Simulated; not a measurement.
# TlCl: vibrational heat capacity

TlCl (space group Pm3̄m, No. 221); a = 3.694 Å. The phonons behind the curve were computed with LDA from force constants that density-functional perturbation theory gave on 4 × 4 × 4 wavevectors (a plane-wave cutoff of 420 eV and 12 × 12 × 12 k-points), at the computed lattice constants.

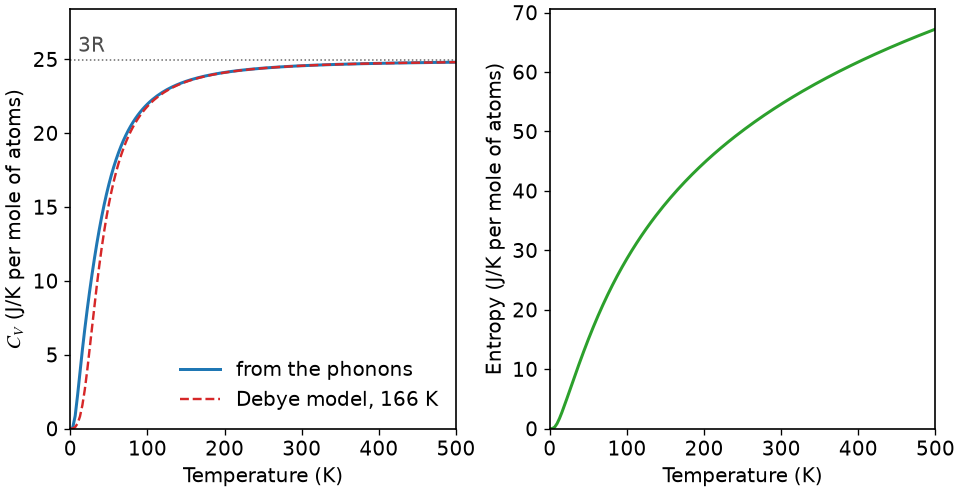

At 300 K the heat capacity is 24.6 J/K per mole of atoms, 98 % of the classical 3R = 24.9. Half of 3R is reached at 34 K and 90 % at 111 K. The highest phonon frequency is 177 cm⁻¹, which corresponds to 254 K: far below that temperature the stiffest modes are hardly excited. The dashed line is a Debye model with 166 K, taken from the second moment of the spectrum. It departs most near 22 K, where it is 4.1 J/K lower than the sum over the computed modes. The vibrational entropy at 300 K is 54.5 J/K per mole of atoms. The calculation is harmonic and at constant volume, so a measured heat capacity at constant pressure lies somewhat higher at high temperature.

The lowest polar modes of TlCl at the zone centre depend strongly on volume, functional and k-points, so their values here are no measure of the real ones.

The run (DFPT phonons, LDA, TlCl, 2 atoms, k-mesh 12×12×12, cutoff 420 eV, q-mesh 4×4×4) took 3.5 min on 4 threads of Arm Neoverse V2, shared host.
